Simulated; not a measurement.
# Band structure of ZnInGaO₄, by element

ZnInGaO₄ in the trigonal space group R3m, with a = 3.361 Å and c = 26.140 Å. Calculated with the PBE functional and spin–orbit coupling (a plane-wave cutoff of 420 eV and 8 × 8 × 8 k-points). The size of the dots shows how much of each state lies on each element, as shares of the weight projected on atoms.

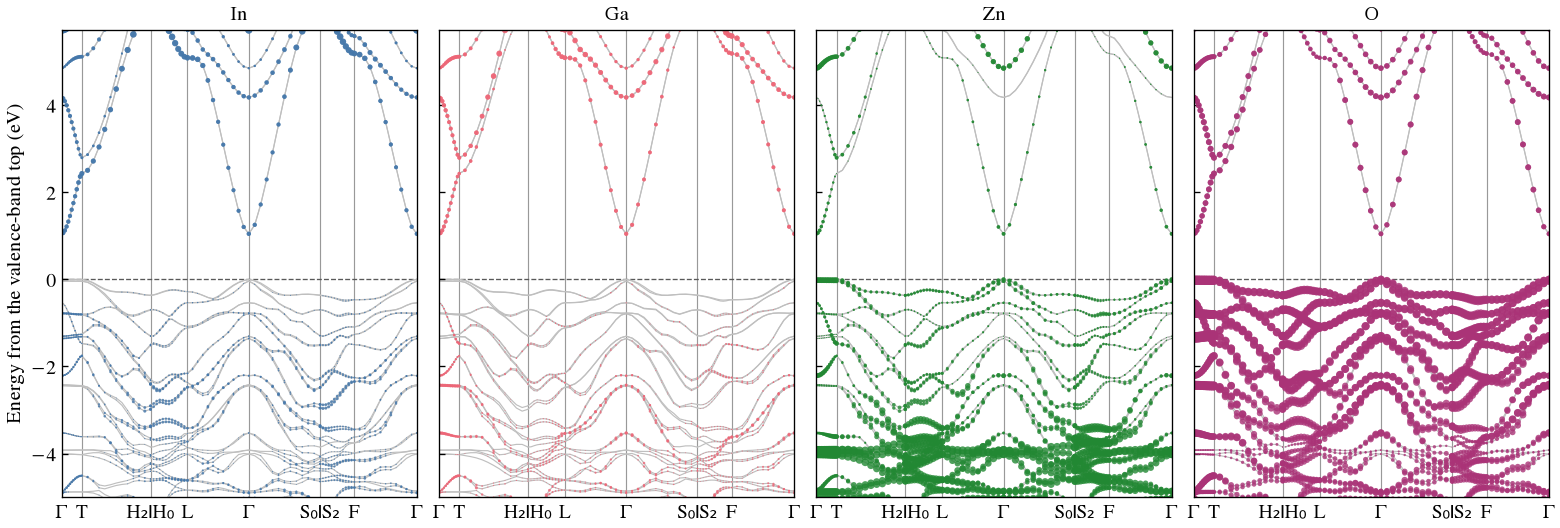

At the valence-band top, at Γ, 78 % of the weight lies on O and 22 % on Zn. At the conduction-band bottom, at Γ, 32 % of the weight lies on O, 26 % on In, 23 % on Ga and 19 % on Zn. Both band edges lie at Γ on this path. The gap is 1.04 eV and direct on this path, to within 0.01 eV. Gaps from PBE tend to fall short of measured ones, often by a third or more. The run says nothing on whether this crystal structure is the stable one.

Cost of the run (SCF, bands and DOS, PBE, spin-orbit, ZnInGaO4, 7 atoms, k-mesh 8×8×8, cutoff 420 eV, dense mesh 14×14×14): 4.3 min of wall time on 4 threads of Arm Neoverse V2, shared host.
